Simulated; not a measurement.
# I_O (+1) in a 40-atom cell of CaZnSi2O6 (C2/c), part 2 of 2

Wanted: the geometry of I_O at charge +1 in CaZnSi2O6 (C2/c), and the states that it brings. We take a cell of 40 host atoms with 1 O taken out and 1 I put in.

Plane-wave PAW DFT, PBEsol; relaxation and single points of a defect supercell at fixed charge in a uniform background.

So far: Starting point; Relaxation, PBEsol.

## (2) Relaxation, PBEsol (continued)

Level of this step: plane-wave PAW DFT, PBEsol; relaxation of all atoms of a defect supercell at fixed charge in a uniform background; PAW set soft_1.

Relaxation path:

| step | energy less that of the first step (eV) | largest force component (eV/Å) |
| --- | --- | --- |
| 1 | 0.0000 | 29.3961 |
| 2 | -11.4811 | 10.5982 |
| 3 | -16.5651 | 2.5147 |
| 4 | -18.0177 | 1.5718 |
| 5 | -18.4931 | 0.9125 |
| 6 | -18.7721 | 0.8746 |
| 7 | -19.0391 | 0.8930 |
| 8 | -19.2315 | 0.4527 |
| 9 | -19.3304 | 0.3711 |
| 10 | -19.3177 | 0.4860 |
| 11 | -19.3759 | 0.2498 |
| 12 | -19.3266 | 0.5632 |
| 13 | -19.3805 | 0.1026 |
| 14 | -19.3796 | 0.1423 |
| 15 | -19.3878 | 0.0254 |
| 16 | -19.3882 | 0.0092 |

Relaxation steps 10, 12, 14 were tried and not accepted.

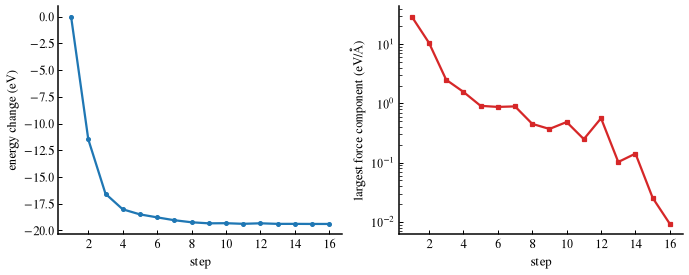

Energy and largest force along the relaxation.

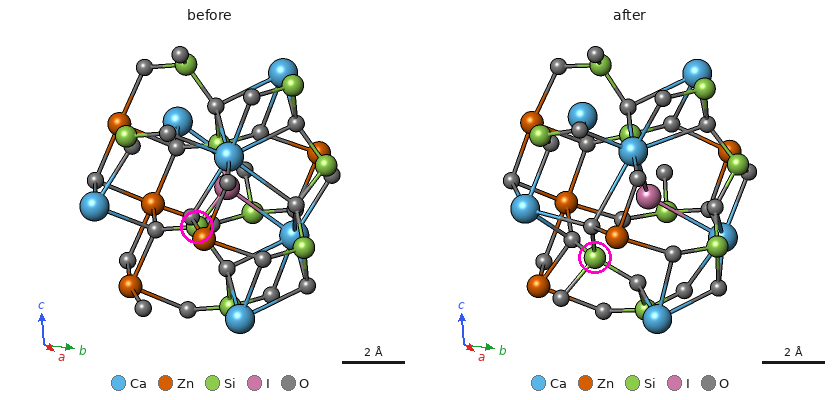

Before and after: the atoms that start within 5 Å of the centre. Si8, which moves most, is ringed if it is among them.

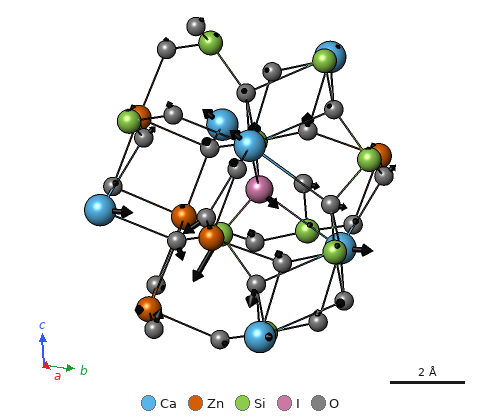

Displacements in the relaxation from the typed sites near the centre, exaggerated, the mean shift taken out; the longest in the cell stands for 1.15 Å.

The atoms that moved most (Å, from the sites as typed, ahead of the random displacement, the mean shift of all atoms taken out):

| atom | dx | dy | dz | length |
| --- | --- | --- | --- | --- |
| Si8 | -0.061 | -0.540 | -1.018 | 1.154 |
| O12 | 0.199 | -0.317 | -0.422 | 0.564 |
| Ca1 | 0.506 | 0.191 | 0.052 | 0.543 |
| O16 | -0.310 | -0.208 | -0.355 | 0.515 |
| Si25 | -0.315 | 0.254 | 0.297 | 0.502 |
| O33 | -0.263 | 0.226 | 0.290 | 0.452 |
| I9 | 0.209 | 0.256 | -0.240 | 0.409 |
| Ca22 | -0.352 | -0.042 | 0.146 | 0.384 |

The relaxed structure:

```xyz
40
Lattice="4.9119 -4.4640 0.0100 4.9119 4.4640 0.0100 -2.9301 0.0000 10.1042" Properties=species:S:1:pos:R:3 pbc="T T T"
Ca    4.3208    1.9908    3.8489
Ca    4.7484   -1.8526    1.3005
Zn    3.7707   -3.5983    3.8633
Zn    4.2940    3.6618    1.2190
Si    2.5932    0.8276    1.0885
Si    6.7067    0.6898    1.4301
Si    5.9502   -0.8835    3.9684
Si    1.6844   -1.3686    2.6744
I     2.2019    0.4324    4.7928
O     5.7401   -0.0423    2.5180
O     6.3995   -0.1054    0.0124
O     2.9249   -0.4839    2.0849
O     3.0983    2.1594    1.8057
O     6.1249    2.2149    1.2451
O     5.1378   -2.1983    3.5675
O     2.0256   -2.4415    3.8191
O     0.2577   -0.6533    2.9548
O     7.5241   -0.8557    4.3931
O     8.2487    0.8122    1.8041
O     1.0306    0.7776    0.6964
Ca    2.3964    1.7997    8.9153
Ca    2.7303   -1.8318    6.4690
Zn    2.3412   -3.6363    8.9224
Zn    3.0224    3.5945    6.4091
Si    0.6979    1.0919    6.5152
Si    5.1327    0.8323    6.4965
Si    4.4099   -0.8385    8.9095
Si    0.2790   -0.7845    8.7986
O     0.6388    0.4111    9.9268
O     4.1037    0.1912    7.6311
O     5.0773   -0.0265    5.0751
O     1.1748   -0.1042    7.5717
O     1.3410    2.4693    6.9901
O     4.6587    2.3216    6.1097
O     3.7550   -2.2209    8.4746
O     0.8832   -2.1677    9.3109
O    -1.2890   -0.8100    8.4118
O     5.9402   -0.8351    9.4365
O     6.6526    0.7324    7.0209
O    -0.7705    0.9182    5.9007
```

The largest force component ends at 0.0092 eV/Å, within the tolerance of 0.02 eV/Å. The energy fell by 19.39 eV, counted from the randomly displaced start.

Neighbours of I9 at the end:

| atom | distance (Å) |
| --- | --- |
| Si25 | 2.380 |
| Ca1 | 2.794 |
| Si8 | 2.828 |
| Ca22 | 2.866 |
| O17 | 2.887 |
| O31 | 2.925 |
| O12 | 2.949 |
| O15 | 2.965 |
| O32 | 3.011 |

Among the bonds that opened: Si8–I9 1.69 to 2.83 Å.

Among the atoms that came to bonding distance: Si8–O14 1.75 Å (from 3.20).

## (3) Single point

The relaxed structure is kept and the sampling changed to a 2×2×2 shifted mesh. This run also reports how far each state near the gap is spread.

The sampling is now a 2×2×2 shifted mesh.

Input file qp1.point/input.yaml:

```yaml
crystal:
  checkpoint: "../qp1.relax.run"
  host: checkpoint
total_charge: 1
basis:
  ecutwfc: 420
  xc_grid: 2
hamiltonian:
  xc: pbesol
  pseudopotentials: { kind: paw, paw: { folder: soft_1 }, xc_functional: pbe }
kpoints:
  mp_grid: { grid: [2, 2, 2], shift: [0.5, 0.5, 0.5] }
scf:
  occupations: { method: fermi_dirac, width: 0.01 }
  max_iter: 80
output:
  forces: true
  eigenvalues: true
  charged_corrections:
    epsilon: [[3.28, 0.0, 0.07], [0.0, 3.29, 0.0], [0.07, 0.0, 3.34]]
    static_epsilon: [[10.93, 0.0, -0.82], [0.0, 9.57, 0.0], [-0.82, 0.0, 9.12]]
    defect_position: [0.331884, 0.370358, 0.497687]
  eigenstates: { localisation: true }
  populations: true
  band_densities: [{ bands: [v1, v1] }, { bands: [c1, c1] }]
  write_density: true
  write_potential: true
  volumetric_format: npy
checkpoint:
  read: "../qp1.relax.run"
  write: "../qp1.point.run"
  compress: false
  write_wavefunctions: false
  write_every: 100000
```

The run is started by

```bash
dft run input.yaml --threads 4 --pin off --max-ram 15073MiB --backend cpu --events-out ev --progress --plain --runs-dir out
```

Numbers of over 12 decimals in the logs are rounded to 6 here.

The program printed:

```text
[...]
crystal.checkpoint: the structure is that of <dir>, a `relax` run, at its step 16: its result, under pbesol at a charge of 1 e; 40 atoms read, 0 with a starting moment; crystal.structure_sha256 for this input is
[...]
Crystal: 40 atoms, lattice volume = 443.362 Å³
Basis set: ecut = 420 eV, 8653 PW (Γ), exchange–correlation on 90×90×144 points (8 copies of the dense FFT grid, shifted against one another)
Bands: 177, of which v1, the nominal top of the filled ones, is band 137 counted from 1 (136 counted from 0)
Symmetry: 1 space group operations
[...]
k-points: 4 of 8 (time reversal used)
[...]
Stability of the state it starts from, as read at its close in the unpolarized treatment: not read negative (Ritz values of 1 − χ₀K, real part plus size of imaginary part, from 1.1 to 1.4, by its mixing steps under no symmetry)
[...]
iter 1 solved again at ethr=7.81e-7 eV; its pass at ethr=3.10e-3 eV (dr2=2.14e-3 eV) is discarded
[...]
SCF iter   6: F=-45653.433012 eV  HF=-45653.433012 eV  |F-HF|=4.39e-8  |Δ(HF+E_count)|=  4.95e-10  Δρ=4.22e-6  dr2=5.74e-8  ethr=3.65e-11  ⟨swp⟩=10.5  Hψ=5641  notcnv=0
SCF 1 converged in 6 iterations: F = -45653.433012 eV  dr2 = 5.74e-8
[...]
SCF converged after 6 iterations
Free energy (F): -45653.433012 eV
[...]
Internal energy: -45653.433012 eV  (E = F + TS)
E sigma→0 (E₀):  -45653.433012 eV
Fermi energy:    10.203255 eV
[...]
--- Forces (eV/Å), atoms counted from 1 ---
  atom   1  Ca     0.00854181    -0.00043020     0.00709209
  atom   2  Ca     0.00462187    -0.00123910    -0.00095412
  [... 5 atoms left out ...]
  atom   8  Si    -0.01224455     0.00352590    -0.00454211
  atom   9  I     -0.00551222     0.02444245    -0.06848745
  [... 6 atoms left out ...]
  atom  16  O      0.04229013    -0.03040432     0.10780678
  atom  17  O     -0.00873145     0.01061971    -0.02148016
  [... 4 atoms left out ...]
  atom  22  Ca     0.02742985    -0.00342674    -0.01763017
  [... 2 atoms left out ...]
  atom  25  Si    -0.00942397     0.00266083    -0.00233489
  [... 5 atoms left out ...]
  atom  31  O     -0.00264885    -0.00481913     0.02665937
  atom  32  O     -0.00024646    -0.00839043    -0.00354813
  atom  33  O      0.00156271    -0.00223505     0.01046189
  [... 6 atoms left out ...]
  atom  40  O     -0.00652297     0.00037662     0.00722662
  max |Σ_I F_I| component: 1.11e-4 eV/Å
[...]
F Makov-Payne    = n/a  (the rows are of the electrons' constant alone; dft place-levels tells what screens the charge)
[...]
--- Band table (eV) ---
[...]
[... further k-points left out ...]
--- Löwdin populations: 40 sites ---
  site symbol       q [e]
     0     Ca      8.2700
     1     Ca      8.2446
  [... 5 atoms left out ...]
     7     Si      2.5460
     8      I     16.9447
  [... 6 atoms left out ...]
    15      O      6.9323
    16      O      6.9823
  [... 4 atoms left out ...]
    21     Ca      8.2657
  [... 2 atoms left out ...]
    24     Si      2.6786
  [... 5 atoms left out ...]
    30      O      6.7960
    31      O      6.8010
    32      O      6.9180
  [... 6 atoms left out ...]
    39      O      6.9542
  spilling = 0.012153 (of n_electrons = 274.000000)
--- Band densities, each state counted as filled ---
  window                                       electrons  max residual (eV)  cut levels
  bands: [v1, v1]                               2.000000             1.7e-9           0
  bands: [c1, c1]                               2.000000             1.7e-4           0
```

The job ended after 19 s (4 threads of Arm Neoverse V2, shared host; peak memory 1.7 GiB; 75 s of CPU time).

The column dr2 measures how far the density is from self-consistency, as an energy; F and HF (Harris–Foulkes) agree once it is small.

Under PBEsol at a 2×2×2 shifted mesh the largest force component on this structure is 0.11 eV/Å, so it isn't at rest in these settings.

States next to the filling edge at the first k-point, on the run's own zero (eigenstates.tsv). The participation number counts the atoms that a state is spread over, of 40; bands count from 0.

| spin | band | energy (eV) | occupation | participation | largest share on | share |
| --- | --- | --- | --- | --- | --- | --- |
| both | 131 | 7.028 | 2.00 | 17.9 | O16 | 0.13 |
| both | 132 | 7.157 | 2.00 | 17.4 | O36 | 0.11 |
| both | 133 | 7.236 | 2.00 | 21.4 | O18 | 0.08 |
| both | 134 | 7.413 | 2.00 | 13.5 | O20 | 0.15 |
| both | 135 | 7.740 | 2.00 | 5.4 | I9 | 0.37 |
| both | 136 | 7.982 | 2.00 | 5.3 | I9 | 0.40 |
| both | 137 | 12.712 | 0.00 | 32.3 | Zn24 | 0.07 |
| both | 138 | 12.998 | 0.00 | 29.4 | Zn3 | 0.08 |
| both | 139 | 13.369 | 0.00 | 12.7 | I9 | 0.15 |
| both | 140 | 13.687 | 0.00 | 22.8 | Ca21 | 0.11 |
| both | 141 | 13.734 | 0.00 | 15.8 | Ca1 | 0.14 |

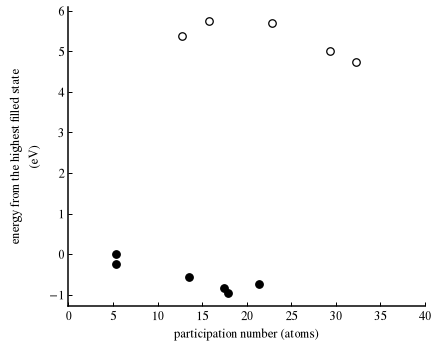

States next to the filling edge at the first k-point: energy against spread. Filled marks are occupied, open marks empty.

Under PBEsol at the first k-point of a 2×2×2 shifted mesh, the highest filled state is spread over 5 of 40 atoms, and the lowest empty one, 4.73 eV above it, is spread over 32 of 40 atoms.

Löwdin populations of the atoms near the centre, and their excess over far atoms of the same element, which can also hold differences between inequivalent host sites (the log counts sites from 0):

| atom | distance from the centre (Å) | electrons | excess |
| --- | --- | --- | --- |
| I9 | 0.41 | 16.945 | - |
| Si25 | 2.17 | 2.679 | 0.228 |
| Ca22 | 2.57 | 8.266 | 0.021 |
| O32 | 2.68 | 6.801 | -0.112 |
| O17 | 2.83 | 6.982 | 0.069 |
| Si8 | 2.84 | 2.546 | 0.095 |
| O16 | 2.88 | 6.932 | 0.019 |
| O40 | 2.99 | 6.954 | 0.041 |

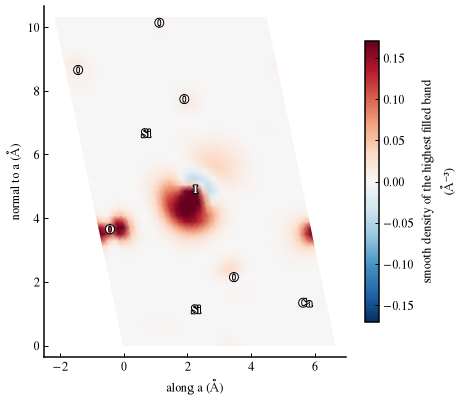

Smooth density of the highest filled band in the ac plane at fractional y = 0.370, through the centre, with atoms of Ca and Si and I and O within 0.45 Å of it.

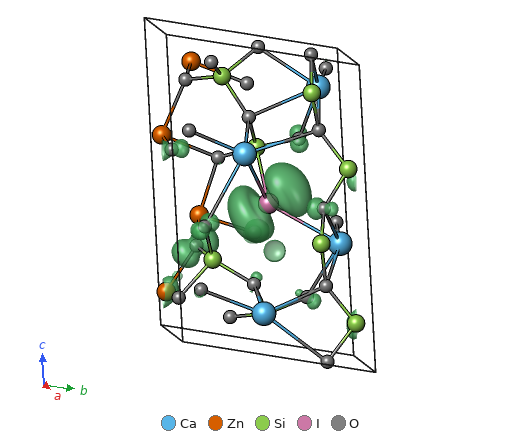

Surface of smooth density of the highest filled band = 0.054 Å⁻³, which holds about 50 % of the integral of its size.

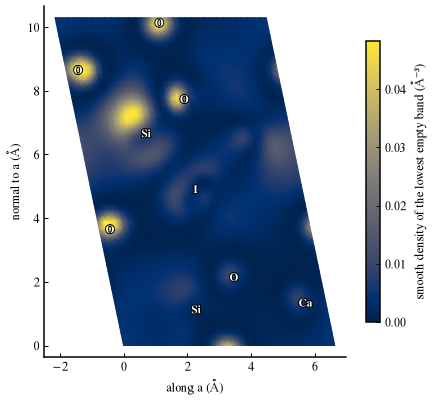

Smooth density of the lowest empty band in the ac plane at fractional y = 0.370, through the centre, with atoms of Ca and Si and I and O within 0.45 Å of it.

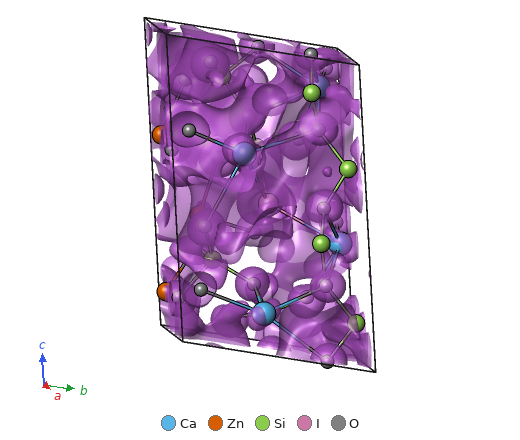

Surface of smooth density of the lowest empty band = 0.0045 Å⁻³, which holds about 70 % of the integral of its size.

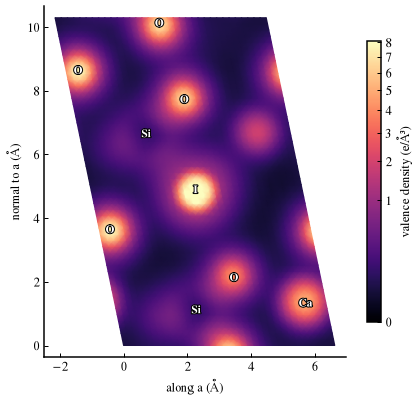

Valence density in the ac plane at fractional y = 0.370, through the centre, with atoms of Ca and Si and I and O within 0.45 Å of it. It is the smooth field of the valence electrons, not physical close to the nuclei. The colour scale is stretched toward low values.

## (4) A series in cutoff

Input file qp1.s0/input.yaml:

```yaml
crystal:
  checkpoint: "../qp1.relax.run"
  host: checkpoint
total_charge: 1
basis:
  ecutwfc: 250
  xc_grid: 2
hamiltonian:
  xc: pbesol
  pseudopotentials: { kind: paw, paw: { folder: soft_1 }, xc_functional: pbe }
kpoints:
  mp_grid: { grid: [2, 2, 2], shift: [0.5, 0.5, 0.5] }
scf:
  occupations: { method: fermi_dirac, width: 0.01 }
  max_iter: 80
output:
  forces: true
  eigenvalues: true
  charged_corrections:
    epsilon: [[3.28, 0.0, 0.07], [0.0, 3.29, 0.0], [0.07, 0.0, 3.34]]
    static_epsilon: [[10.93, 0.0, -0.82], [0.0, 9.57, 0.0], [-0.82, 0.0, 9.12]]
    defect_position: [0.331884, 0.370358, 0.497687]
checkpoint:
  write: "../qp1.s0.run"
  compress: false
  write_wavefunctions: false
  write_every: 100000
```

Single points on the same structure, on Arm Neoverse V2, shared host:

| setting | threads | energy less the last (eV) | largest force (eV/Å) | SCF cycles | time | peak memory (GiB) |
| --- | --- | --- | --- | --- | --- | --- |
| 250 | 4 | 38.3726 | 0.359 | 12 | 10 s | 0.96 |
| 300 | 4 | 8.2801 | 0.088 | 12 | 14 s | 1.2 |
| 460 | 4 | 0.0594 | 0.106 | 13 | 24 s | 1.9 |
| 520 | 4 | 0.0347 | 0.106 | 13 | 28 s | 2.1 |
| 600 | 4 | 0.0146 | 0.105 | 13 | 35 s | 2.5 |
| 800 | 4 | 0.0000 | 0.104 | 13 | 50 s | 3.6 |

## (5) Results

| Item | Value |
| --- | --- |
| charge | +1 |
| total moment | none, the run has no spin polarisation |
| energy gained in the first finished relaxation of this state as set up | 19.39 eV, from the randomly displaced start |
| largest displacement from the ideal sites | 1.15 Å |
| neighbours of I9 | Si 2.38, Ca 2.79, Si 2.83, Ca 2.87, O 2.89, O 2.93, O 2.95, O 2.96 Å |
| move of I9 off its site | 0.41 Å |
| highest filled state at the first k-point | spread over 5 of 40 atoms |
| lowest empty state at the first k-point | 4.73 eV above it, spread over 32 of 40 atoms |

At charge +1 the cell relaxes by 19.39 eV from its start (a figure that depends in part on that start) in its first finished relaxation; after the last one (PBEsol) atoms stand up to 1.15 Å from the ideal sites; at the first k-point the highest filled state is spread over 5 of 40 atoms and the lowest empty one lies 4.73 eV above it. The energy fell by 19.388 eV from the randomly displaced start; against the sites as typed, Si8 ends farthest off, by 1.15 Å, once the mean shift is taken out. Limits: the images are only 6.6 Å apart; PBEsol makes the gap too small and tends to spread out bound carriers; spin–orbit coupling, which can matter with heavy atoms, is left out; force components of up to 0.11 eV/Å remain in a run at the final settings.

[Logs are printed without paths, hosts, clocks, repeated set-up lines and the standing remarks that a program may print on its own settings, such as how far it seeks lower states.]

[Hosts, paths, dates, database ids (printed as entryN), source tags and the programs' standing remarks are cut or masked in the printed files.]

[A defect's name tells the site on which it was built; relaxed atoms can leave that site.]

[For some hosts the program warned that the k-mesh of the response run may be too coarse for force constants and the static dielectric constant; such warnings are not shown here.]
